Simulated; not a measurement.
## Run report: SiH$_{4}$, single-point calculation

SiH$_{4}$, computed with RKS PBE-D4/def2-TZVPPD.

The input adds 3 ghost centres (basis functions without nuclei or electrons, not drawn) at the places of a partner molecule, so the energy is that in the basis of the pair. The geometry: rigid move from PBE0-D4/def2-TZVP.

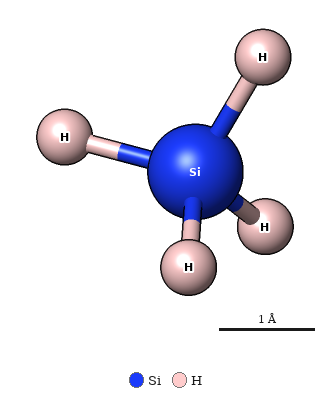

**Figure 1.** The input geometry (ball-and-stick view, seen at a tilt).

## Input
```yaml
crystal:
  periodic: [false, false, false]
  atoms:
    - {symbol: Si, position_ang: [-0.012748, -0.146219, -1.424716]}
    - {symbol: H, position_ang: [-1.145342, 0.517683, -0.731808]}
    - {symbol: H, position_ang: [1.050493, 0.849827, -1.710785]}
    - {symbol: H, position_ang: [-0.492807, -0.731799, -2.702864]}
    - {symbol: H, position_ang: [0.532788, -1.225265, -0.563498]}
basis:
  gaussian:
    orbitals: "def2-TZVPPD.json"
    ghost_atoms:
      - {symbol: S, position_ang: [-1.074761, -0.820801, 2.375575]}
      - {symbol: C, position_ang: [0.019147, 0.206203, 1.997521]}
      - {symbol: S, position_ang: [1.112293, 1.231271, 1.606800]}
hamiltonian: {xc: pbe, dispersion: d4}
```

Hardware: 4 threads of Arm Neoverse V1, 23 GiB of memory available, shared host.

Launched with:
```bash
dft run in.yaml --threads 4 --pin off --events-out ev --progress --plain --max-ram 9574MiB
```

## The program's output
```
Functional definition: PBE
  name "PBE"
  cite "Perdew, Burke & Ernzerhof, Phys. Rev. Lett. 77, 3865 (1996) doi:10.1103/PhysRevLett.77.3865"
  parent pbe
  parameter kappa = 0.804
  parameter beta = 0.06672455060314922
  exchange = pbe_x(kappa = kappa, mu = beta*pi^2/3)
  correlation = pbe_c(beta = beta)
1327 factors; their error is unknown
mean field evaluation 1: about -7937.3219 eV, gradient 1.4e1 eV
mean field evaluation 2: about -7937.9305 eV, gradient 8.0e0 eV
mean field evaluation 4: about -7938.1721 eV, gradient 1.4e-1 eV
mean field evaluation 8: about -7938.1569 eV, gradient 2.7e-1 eV
mean field -7938.15699563 eV, -291.7218889132 hartree, gradient 6.6e-5 eV, S^2 0.000000; 0 other end points of the search recorded, 0 dependent functions left out
reference -7938.15703648 eV, -291.7218904145 hartree; 9, 9 occupied and 246, 246 virtual orbitals, 1327 factors
Total energy: -7938.19937746 eV, -291.7234464168 hartree
```

## Results in brief

- outcome: converged
- total energy: −7938.1994 eV
- mean-field energy: −7938.1570 eV
- dispersion energy: −0.0423 eV
- SCF solution under orbital rotations: stable
- wall time: 1.4 s (CPU time 4.8 s)
- peak memory: 0.52 GiB
